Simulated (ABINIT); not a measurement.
# Excitons of InS (Pnnm) on ever denser meshes, part 2 of 3

Aim: follow the lowest exciton of InS (Pnnm) as the mesh is refined.

ABINIT 10.8.3; LDA and many-body steps on it, plane waves. Known limits of the many-body steps: not at the basis limit; no spin-orbit coupling; coarse k mesh; bindings not settled in the k mesh.

So far. Step 5 (Excitons): The lowest state lies at 2.605 eV, 0.279 eV under the direct gap. Step 6 (Triplet (no exchange term)): The lowest triplet lies at 2.550 eV; without spin-orbit coupling triplets are dark, so no spectrum is read.

The database entry behind the starting cell differs from later determinations by our own check (old, unrefined inner coordinates), so it need not match the best structure at ambient conditions.

## (7) Beyond Tamm-Dancoff

Level of this step: Bethe-Salpeter equation on LDA with a scissors shift, plane waves, norm-conserving pseudopotentials (ABINIT).

Input file run.abi:

```
acell 3*1.0 Angstrom
rprim 
  4.443000000000 0.000000000000 0.000000000000
  0.000000000000 10.642000000000 0.000000000000
  0.000000000000 0.000000000000 3.940000000000
ntypat 2
znucl 49 16
natom 8
typat 1 1 1 1 2 2 2 2
xred 
  0.125000000000 0.121000000000 0.000000000000
  0.875000000000 0.879000000000 0.000000000000
  0.625000000000 0.379000000000 0.500000000000
  0.375000000000 0.621000000000 0.500000000000
  0.995000000000 0.355000000000 0.000000000000
  0.005000000000 0.645000000000 0.000000000000
  0.495000000000 0.145000000000 0.500000000000
  0.505000000000 0.855000000000 0.500000000000
pp_dirpath "pseudos"
pseudos "In.upf, S.upf"
ecut 33
ngkpt 4 1 4
nshiftk 1
shiftk 0 0 0
kptopt 1
chksymbreak 0
istwfk *1
occopt 1
irdwfk 1
optdriver 99
bs_calctype 1
mbpt_sciss 0.833 eV
bs_loband 46
nband 62
bs_exchange_term 1
bs_coulomb_term 11
bs_coupling 1
bs_algorithm 1
bs_freq_mesh 0 7 0.05 eV
zcut 0.15 eV
ecuteps 3.5
ecutwfn 16.5
inclvkb 2
irdscr 1
indata_prefix "in"
outdata_prefix "out"
tmpdata_prefix "tmp"
```

On the command line:

```bash
OMP_NUM_THREADS=1 mpirun -n 4 abinit run.abi > log
```

Numbers of over 12 decimals in the logs are rounded to 6 here.

Output:

```text
.Version 10.8.3 of ABINIT. v10.8.2 released Aug 2026.

 Symmetries : space group Pn n m (# 58); Bravais oP (primitive ortho.)
[... echo of the input left out ...]
== DATASET  1 ==================================================================
-   mpi_nproc: 4, omp_nthreads: 1 (-1 if OMP is not activated)

--- !DatasetInfo
iteration_state: {dtset: 1, }
dimensions: {natom: 8, nkpt: 9, mband: 62, nsppol: 1, nspinor: 1, nspden: 1, mpw: 4042, }
cutoff_energies: {ecut:  16.5, pawecutdg:  -1.0, }
electrons: {nelect:   1.08000000E+02, charge:   0.00000000E+00, occopt:   1.00000000E+00, tsmear:   1.00000000E-02, }

 Exciton: Calculation of dielectric properties by solving the Bethe-Salpeter equation
 in frequency domain and reciprocal space on a transitions basis set.
 Based on a program developed by L. Reining, V. Olevano, F. Sottile,
 S. Albrecht, and G. Onida. Incorporated in ABINIT by M. Giantomassi.

.Using double precision arithmetic ; gwpc =  8

[... cell and pseudopotentials left out ...]
--------------------------------------------------------------------------------

 ==== K-mesh for the wavefunctions ====
 Number of points in the irreducible wedge :     9
[... list of points left out ...]
 Together with  8 symmetry operations and time-reversal symmetry
 yields    16 points in the full Brillouin Zone.

 ==== Q-mesh for the screening function ====
 Number of points in the irreducible wedge :     9
[... list of points left out ...]
 Together with  8 symmetry operations and time-reversal symmetry
 yields    16 points in the full Brillouin Zone.

 vcoul_init : cutoff-mode = AUXILIARY_FUNCTION
 q-points for optical limit:   1
     1)      0.000010    0.000020    0.000030
 setmesh: FFT mesh size selected  =    24x   54x   20
          total number of points  =        25920
[...]
q = (  0.000000  0.000000  1.184991) [r.l.u.]
 q = (  1.336273  0.000000  0.000000) [r.l.u.]
 q = (  0.000000  3.200680  0.000000) [r.l.u.]
 q = (  0.000000  0.000000  1.184991) [r.l.u.]
 Number of electrons calculated from density =  107.5863; Expected =  108.0000
 average of density, n =  0.085578
 r_s =    1.4077
 omega_plasma =   28.2188 [eV]

. Writing resonant excitonic Hamiltonian on file out_BSR; file size=   0.01 [Gb].
. Writing coupling excitonic Hamiltonian on file out_BSC; file size=   0.01 [Gb].
. Direct diagonalization of the full excitonic Hamiltonian, Matrix size= 2304
. Using LAPACK sequential version to solve FHv = ev with H positive definite.
 First excitonic eigenvalue:    2.61 [eV].
 Last  excitonic eigenvalue:   10.70 [eV].

 GW  direct gap       2.89  0.00 [eV]
 EXC direct gap       2.61  0.00 [eV]
 EXC binding energy   0.28  0.00 [eV]

 Excitonic eigenvalues up to the GW energy gap [eV]
*** (  2.61  0.00)
*** (  2.62  0.00)
*** (  2.63  0.00)
[...]
*** (  2.88  0.00)
*** (  2.88  0.00)

 Macroscopic dielectric function:
 omega [eV] <KS_RPA_nlf>  <GW_RPA_nlf>  <BSE>
   0.0000   7.4110   0.0000   6.2774   0.0000   6.6281  -0.0000
   0.0500   7.4122   0.0073   6.2780   0.0037   6.6289   0.0050
   0.1000   7.4158   0.0146   6.2798   0.0074   6.6314   0.0099
[...]
0.4000   7.4894   0.0604   6.3170   0.0302   6.6812   0.0406
   0.4500   7.5106   0.0686   6.3277   0.0341   6.6956   0.0460

 Writing KS-RPA macroscopic dielectric function without local fields to file: out_RPA_NLF_MDF
 Writing GW-RPA macroscopic dielectric function without local fields to file: out_GW_NLF_MDF
 Writing EXC Macroscopic dielectric function to file: out_EXC_MDF

== END DATASET(S) ==============================================================
================================================================================

 -outvars: echo values of variables after computation  --------
           etotal      0.0000000000E+00
            nband          62
             nkpt           9
          spgroup          58
 [... the other variables as echoed above ...]

 Calculation completed.
```

It took 2.7 min on 4 MPI ranks of Arm Neoverse V1, shared host; peak memory 1 GiB.

This step gave:

* direct gap of the transition levels: 2.885 eV
* transitions in the window: 1152
* lowest state: 2.61 eV
* binding of the lowest state below the direct gap: 0.2748 eV
* Coulomb term of one mesh cell: 0.3363 eV

The binding is 0.82 times the screened Coulomb term of one mesh cell (0.34 eV), so it is not shown settled.

The lowest state lies at 2.610 eV, 0.275 eV under the direct gap.

The ε₂ has structure finer than the step of the table below, so its rows give means over 0.25 eV, whole bins alone (the curve runs from 0 to 6.95 eV). Peaks (eV: height): BSE 4.150: 14.9, 4.800: 12.1; no electron-hole interaction 4.450: 14.3, 5.150: 12.5; Kohn-Sham, no shift 3.650: 14.3, 4.350: 12.4.

Mean over the three Cartesian directions of q; broadening 0.15 eV; transition window only. Limits: finite bands, cutoff and mesh; no spin-orbit coupling; coarse k mesh; exciton not shown settled in the k mesh. Table of ε₂ by photon energy; means over each step:

```tsv
photon energy (eV)	BSE	no electron-hole interaction	Kohn-Sham, no shift
0.25	0.0251	0.0187	0.0371
0.50	0.0516	0.0383	0.0775
0.75	0.0814	0.0596	0.125
1.00	0.117	0.0841	0.187
1.25	0.161	0.113	0.279
1.50	0.221	0.151	0.441
1.75	0.311	0.201	0.858
2.00	0.467	0.275	2.24
2.25	0.823	0.402	3.31
2.50	2.09	0.685	3.65
2.75	3.83	1.70	4.74
3.00	4.55	3.07	7.69
3.25	5.77	3.66	10.5
3.50	9.00	4.12	12.1
3.75	12.0	6.64	12.1
4.00	13.5	9.76	8.79
4.25	12.9	11.3	11.3
4.50	9.16	13.2	11.5
4.75	11.1	9.30	10.5
5.00	10.2	10.2	8.29
5.25	8.57	11.8	7.79
5.50	6.38	10.9	7.67
5.75	5.89	9.10	8.53
6.00	6.17	7.72	6.72
6.25	6.68	7.65	5.73
6.50	5.28	8.35	5.16
6.75	4.55	7.54	3.53
```

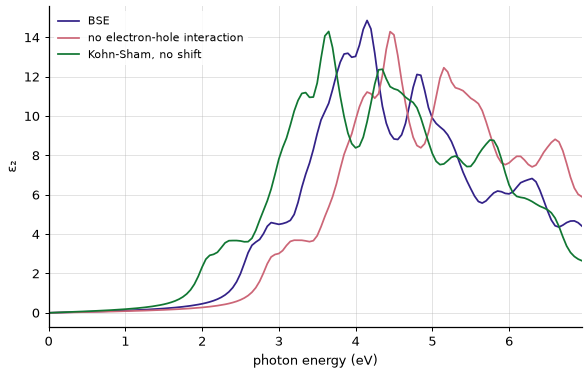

ε₂ against photon energy.

## (8) Model screening

run.abi, as its differences from that of step 7:

```diff
@@ -32,9 +32,9 @@
 mbpt_sciss 0.833 eV
-bs_loband 46
-nband 62
+bs_loband 42
+nband 66
 bs_exchange_term 1
-bs_coulomb_term 11
-bs_coupling 1
-bs_algorithm 1
-bs_freq_mesh 0 7 0.05 eV
+bs_coulomb_term 21
+bs_coupling 0
+bs_algorithm 2
+bs_freq_mesh 0 9 0.05 eV
 zcut 0.15 eV
@@ -43,3 +43,6 @@
 inclvkb 2
-irdscr 1
+mdf_epsinf 8.45
+irdden 1
+bs_haydock_niter 300
+bs_haydock_tol -0.02 0
 indata_prefix "in"
```

Output:

```text
.Version 10.8.3 of ABINIT. v10.8.2 released Aug 2026.

 Symmetries : space group Pn n m (# 58); Bravais oP (primitive ortho.)
[... echo of the input left out ...]
== DATASET  1 ==================================================================
-   mpi_nproc: 4, omp_nthreads: 1 (-1 if OMP is not activated)

--- !DatasetInfo
iteration_state: {dtset: 1, }
dimensions: {natom: 8, nkpt: 9, mband: 66, nsppol: 1, nspinor: 1, nspden: 1, mpw: 4042, }
cutoff_energies: {ecut:  16.5, pawecutdg:  -1.0, }
[...]
0.0500   8.2363   0.0076   7.0121   0.0039   7.5121   0.0052
   0.1000   8.2401   0.0152   7.0140   0.0078   7.5147   0.0105
[...]
0.4000   8.3164   0.0627   7.0531   0.0318   7.5673   0.0428
   0.4500   8.3385   0.0712   7.0643   0.0359   7.5824   0.0484

== END DATASET(S) ==============================================================
================================================================================

 -outvars: echo values of variables after computation  --------
           etotal      0.0000000000E+00
            nband          66
             nkpt           9
          spgroup          58
 [... the other variables as echoed above ...]

 Calculation completed.
```

It took 3.7 min on 4 MPI ranks; peak memory 0.95 GiB.

This step gave:

* direct gap of the transition levels: 2.885 eV
* transitions in the window: 2496
* Coulomb term of one mesh cell: 0.3363 eV

The ε₂ has structure finer than the step of the table below, so its rows give means over 0.5 eV, whole bins alone (the curve runs from 0 to 9 eV). Peaks (eV: height): BSE 4.15: 15.8, 4.85: 13.3, 6.25: 8.34; no electron-hole interaction 4.45: 14.3, 5.15: 12.6, 6.50: 10.9; Kohn-Sham, no shift 3.65: 14.4, 4.35: 12.5, 5.70: 10.9.

Mean over the three Cartesian directions of q; broadening 0.15 eV; transition window only. Limits: finite bands, cutoff and mesh; no spin-orbit coupling; coarse k mesh; exciton not shown settled in the k mesh. Table of ε₂ by photon energy; means over each step:

```tsv
photon energy (eV)	BSE	no electron-hole interaction	Kohn-Sham, no shift
0.5	0.0547	0.0404	0.0811
1.0	0.123	0.0887	0.197
1.5	0.233	0.159	0.476
2.0	0.496	0.290	2.17
2.5	2.13	0.775	3.76
3.0	4.52	3.01	7.71
3.5	8.88	4.44	12.3
4.0	14.1	9.57	9.77
4.5	10.9	12.1	11.6
5.0	11.3	10.4	9.02
5.5	7.44	11.0	9.86
6.0	7.44	8.60	9.06
6.5	6.95	10.3	8.04
7.0	6.36	8.37	5.37
7.5	4.60	7.33	3.20
8.0	3.23	4.71	2.01
8.5	2.24	2.55	1.45
```

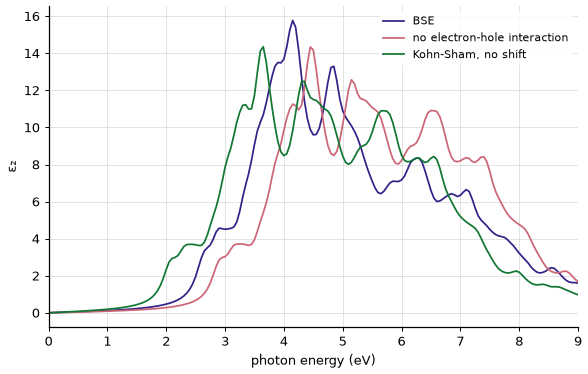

ε₂ against photon energy.

## (9) Empty states on the mesh, 4×2×4 mesh, 76 bands

This step: DFT, LDA, plane waves, norm-conserving pseudopotentials.

run.abi, as its differences from that of step 8:

```diff
@@ -21,28 +21,15 @@
 ecut 33
-ngkpt 4 1 4
+ngkpt 4 2 4
 nshiftk 1
-shiftk 0 0 0
-kptopt 1
+shiftk 0.11 0.21 0.31
+kptopt 3
 chksymbreak 0
+iscf -2
+irdden 1
 istwfk *1
-occopt 1
-irdwfk 1
-optdriver 99
-bs_calctype 1
-mbpt_sciss 0.833 eV
-bs_loband 42
-nband 66
-bs_exchange_term 1
-bs_coulomb_term 21
-bs_coupling 0
-bs_algorithm 2
-bs_freq_mesh 0 9 0.05 eV
-zcut 0.15 eV
-ecuteps 3.5
-ecutwfn 16.5
-inclvkb 2
-mdf_epsinf 8.45
-irdden 1
-bs_haydock_niter 300
-bs_haydock_tol -0.02 0
+nband 76
+nbdbuf 6
+tolwfr 1e-09
+nstep 60
+prtvol 0
 indata_prefix "in"
```

Output:

```text
.Version 10.8.3 of ABINIT. v10.8.2 released Aug 2026.

 Symmetries : space group Pn n m (# 58); Bravais oP (primitive ortho.)
[... echo of the input left out ...]
== DATASET  1 ==================================================================
-   mpi_nproc: 4, omp_nthreads: 1 (-1 if OMP is not activated)

--- !DatasetInfo
iteration_state: {dtset: 1, }
dimensions: {natom: 8, nkpt: 32, mband: 76, nsppol: 1, nspinor: 1, nspden: 1, mpw: 11408, }
cutoff_energies: {ecut:  33.0, pawecutdg:  -1.0, }
[...]
0.31102    0.32210    0.34105    0.35072    0.36003    0.37190    0.39312    0.41945
   0.42587    0.44460    0.46720    0.47254    0.47966    0.49323    0.49485    0.50277
   0.52983    0.54506    0.56258    0.57181
 prteigrs : prtvol=0 or 1, do not print more k-points.

== END DATASET(S) ==============================================================
================================================================================

 -outvars: echo values of variables after computation  --------
            nband          76
             nkpt          32
          spgroup          58
 [... the other variables as echoed above ...]

 Calculation completed.
```

The job ended after 3.1 min (4 MPI ranks; peak memory 0.77 GiB).

This step gave:

```yaml
gap: 0.9374 eV
k_of_the_valence_top: -0.4725, -0.395, 0.0775
k_of_the_conduction_bottom: 0.0275, -0.395, 0.0775
least_direct_gap: 1.516 eV
k_points_computed: 32
lowest_point_of_the_top_converged_band_above_the_valence_top: 7.791 eV
```

On this mesh the gap is 0.937 eV.

## (10) Denser, shifted k mesh (4×2×4)

This step: Bethe-Salpeter equation on LDA with a scissors shift, plane waves, norm-conserving pseudopotentials.

run.abi, as its differences from that of step 9:

```diff
@@ -26,10 +26,23 @@
 chksymbreak 0
-iscf -2
+istwfk *1
+occopt 1
+irdwfk 1
+optdriver 99
+bs_calctype 1
+mbpt_sciss 0.833 eV
+bs_loband 42
+nband 66
+bs_exchange_term 1
+bs_coulomb_term 21
+bs_coupling 0
+bs_algorithm 2
+bs_freq_mesh 0 8 0.05 eV
+zcut 0.15 eV
+ecuteps 3
+ecutwfn 16.5
+inclvkb 2
+mdf_epsinf 8.45
 irdden 1
-istwfk *1
-nband 76
-nbdbuf 6
-tolwfr 1e-09
-nstep 60
-prtvol 0
+bs_haydock_niter 300
+bs_haydock_tol -0.02 0
 indata_prefix "in"
```

Output:

```text
.Version 10.8.3 of ABINIT. v10.8.2 released Aug 2026.

 Symmetries : space group Pn n m (# 58); Bravais oP (primitive ortho.)
[... echo of the input left out ...]
== DATASET  1 ==================================================================
-   mpi_nproc: 4, omp_nthreads: 1 (-1 if OMP is not activated)

--- !DatasetInfo
iteration_state: {dtset: 1, }
dimensions: {natom: 8, nkpt: 32, mband: 66, nsppol: 1, nspinor: 1, nspden: 1, mpw: 4041, }
cutoff_energies: {ecut:  16.5, pawecutdg:  -1.0, }
[...]
0.0500  11.7307   0.0195   9.5263   0.0082  10.4241   0.0116
   0.1000  11.7403   0.0391   9.5304   0.0164  10.4298   0.0232
[...]
0.4000  11.9379   0.1663   9.6129   0.0675  10.5466   0.0961
   0.4500  11.9960   0.1905   9.6367   0.0765  10.5804   0.1092

== END DATASET(S) ==============================================================
================================================================================

 -outvars: echo values of variables after computation  --------
           etotal      0.0000000000E+00
            nband          66
             nkpt          32
          spgroup          58
 [... the other variables as echoed above ...]

 Calculation completed.
```

It took 13 min on 4 MPI ranks; peak memory 2.6 GiB; 53 min of CPU time.

Numbers from this step:

| Quantity | Value |
| --- | --- |
| direct gap of the transition levels | 2.349 eV |
| transitions in the window | 4992 |
| Coulomb term of one mesh cell | 0.2669 eV |

## (11) Empty states on the mesh, 4×2×6 mesh, 76 bands

This step: DFT, LDA, plane waves, norm-conserving pseudopotentials.

run.abi, as its differences from that of step 10:

```diff
@@ -21,3 +21,3 @@
 ecut 33
-ngkpt 4 2 4
+ngkpt 4 2 6
 nshiftk 1
@@ -26,23 +26,10 @@
 chksymbreak 0
+iscf -2
+irdden 1
 istwfk *1
-occopt 1
-irdwfk 1
-optdriver 99
-bs_calctype 1
-mbpt_sciss 0.833 eV
-bs_loband 42
-nband 66
-bs_exchange_term 1
-bs_coulomb_term 21
-bs_coupling 0
-bs_algorithm 2
-bs_freq_mesh 0 8 0.05 eV
-zcut 0.15 eV
-ecuteps 3
-ecutwfn 16.5
-inclvkb 2
-mdf_epsinf 8.45
-irdden 1
-bs_haydock_niter 300
-bs_haydock_tol -0.02 0
+nband 76
+nbdbuf 6
+tolwfr 1e-09
+nstep 60
+prtvol 0
 indata_prefix "in"
```

Output:

```text
.Version 10.8.3 of ABINIT. v10.8.2 released Aug 2026.

 Symmetries : space group Pn n m (# 58); Bravais oP (primitive ortho.)
[... echo of the input left out ...]
== DATASET  1 ==================================================================
-   mpi_nproc: 4, omp_nthreads: 1 (-1 if OMP is not activated)

--- !DatasetInfo
iteration_state: {dtset: 1, }
dimensions: {natom: 8, nkpt: 48, mband: 76, nsppol: 1, nspinor: 1, nspden: 1, mpw: 11406, }
cutoff_energies: {ecut:  33.0, pawecutdg:  -1.0, }
[...]
0.30929    0.31923    0.33785    0.34845    0.36842    0.37718    0.39230    0.41343
   0.43142    0.44895    0.46744    0.47827    0.48474    0.49660    0.50172    0.50428
   0.53539    0.54293    0.55819    0.56195
 prteigrs : prtvol=0 or 1, do not print more k-points.

== END DATASET(S) ==============================================================
================================================================================

 -outvars: echo values of variables after computation  --------
            nband          76
             nkpt          48
          spgroup          58
 [... the other variables as echoed above ...]

 Calculation completed.
```

Elapsed: 4.7 min, on 4 MPI ranks; peak memory 0.98 GiB; 19 min of CPU time.

This step gave:

```
gap                                                           : 0.8504 eV
k of the valence top                                          : -0.4725, -0.395, 0.0517
k of the conduction bottom                                    : 0.0275, -0.395, 0.0517
least direct gap                                              : 1.487 eV
k points computed                                             : 48
lowest point of the top converged band, above the valence top : 7.681 eV
```

On this mesh the gap is 0.850 eV.

## (12) Denser, shifted k mesh (4×2×6)

This step: Bethe-Salpeter equation on LDA with a scissors shift, plane waves, norm-conserving pseudopotentials.

run.abi, as its differences from that of step 11:

```diff
@@ -26,10 +26,23 @@
 chksymbreak 0
-iscf -2
+istwfk *1
+occopt 1
+irdwfk 1
+optdriver 99
+bs_calctype 1
+mbpt_sciss 0.833 eV
+bs_loband 43
+nband 66
+bs_exchange_term 1
+bs_coulomb_term 21
+bs_coupling 0
+bs_algorithm 2
+bs_freq_mesh 0 8 0.05 eV
+zcut 0.15 eV
+ecuteps 3
+ecutwfn 16.5
+inclvkb 2
+mdf_epsinf 8.45
 irdden 1
-istwfk *1
-nband 76
-nbdbuf 6
-tolwfr 1e-09
-nstep 60
-prtvol 0
+bs_haydock_niter 300
+bs_haydock_tol -0.02 0
 indata_prefix "in"
```

Output:

```text
.Version 10.8.3 of ABINIT. v10.8.2 released Aug 2026.

 Symmetries : space group Pn n m (# 58); Bravais oP (primitive ortho.)
[... echo of the input left out ...]
== DATASET  1 ==================================================================
-   mpi_nproc: 4, omp_nthreads: 1 (-1 if OMP is not activated)

--- !DatasetInfo
iteration_state: {dtset: 1, }
dimensions: {natom: 8, nkpt: 48, mband: 66, nsppol: 1, nspinor: 1, nspden: 1, mpw: 4044, }
cutoff_energies: {ecut:  16.5, pawecutdg:  -1.0, }
[...]
0.0500  11.7389   0.0197   9.5244   0.0083  10.4372   0.0117
   0.1000  11.7486   0.0396   9.5285   0.0165  10.4430   0.0235
[...]
0.4000  11.9488   0.1687   9.6116   0.0680  10.5612   0.0973
   0.4500  12.0077   0.1933   9.6356   0.0771  10.5955   0.1105

== END DATASET(S) ==============================================================
================================================================================

 -outvars: echo values of variables after computation  --------
           etotal      0.0000000000E+00
            nband          66
             nkpt          48
          spgroup          58
 [... the other variables as echoed above ...]

 Calculation completed.
```

Wall time 24 min (4 MPI ranks); peak memory 3.8 GiB; 1.6 h of CPU time.

Numbers from this step:

- direct gap of the transition levels: 2.320 eV
- transitions in the window: 6912
- Coulomb term of one mesh cell: 0.2332 eV

(Continued in part 3 of 3.)

[Paths, hosts, dates, memory and timing lines, banners, echoed tables and standing remarks are left out of the program output.]

[Logs are printed without paths, hosts, clocks, repeated set-up lines and the standing remarks that a program may print on its own settings, such as how far it seeks lower states.]

[Runs of the session that timed out or met a known fault of the program may be left out.]

[Hosts, paths, dates, database ids (printed as entryN), source tags and the programs' standing remarks are cut or masked in the printed files.]

[G0W0 gaps are taken among the corrected bands and points alone; a level outside them can change the order at an edge.]

[Where the unnamed code stands beside ABINIT at settings called matched, ABINIT's density can come from a denser mesh and the files from another edition; pairs whose starting gaps differed by over 0.03 eV were left out, so agreement reads better than it is.]
